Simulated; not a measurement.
# Phonon dispersion of Hf

Hafnium (Hf), hexagonal, space group P6₃/mmc (No. 194), a = 3.204 Å and c = 5.073 Å. Frequencies computed with PBE by linear response on a 3 × 3 × 2 mesh of wavevectors (a plane-wave cutoff of 420 eV and 9 × 9 × 6 k-points), at the computed lattice constants. The density of states is smoothed a little.

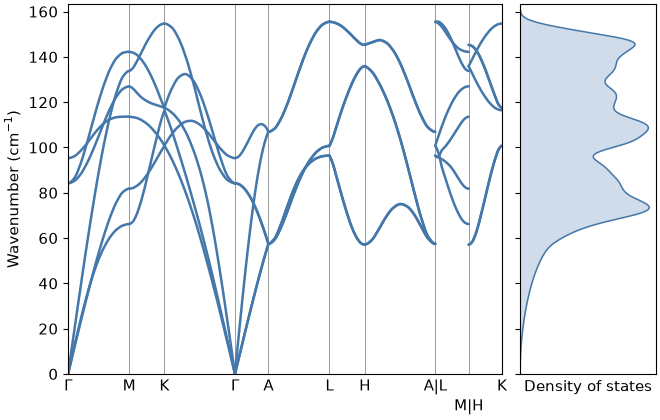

## Questions

1. How many atoms does the primitive cell hold, judging by the number of branches?
2. What is the highest frequency on the path, in cm⁻¹ and in meV?
3. What do the slopes of the acoustic branches at Γ tell?
4. Which of the acoustic branches coincide along a line from Γ?

## Answers

1. Two: there are 6 branches, three for each atom.
2. 156 cm⁻¹, which is 19.3 meV.
3. Next to Γ, towards M, the slopes of the three acoustic branches are 1.9, 2.0 and 3.2 km/s; these are the speeds of sound in that direction.
4. Along Γ–A, for example, the two lowest branches coincide: they are the transverse acoustic pair, which reaches 57.4 cm⁻¹ at A.

Cost of the run (DFPT phonons and electron-phonon coupling, PBE, Hf, 2 atoms, k-mesh 9×9×6, cutoff 420 eV, q-mesh 3×3×2, dense mesh 18×18×8): 3.6 min of wall time on 4 threads of Arm Neoverse V2, shared host.
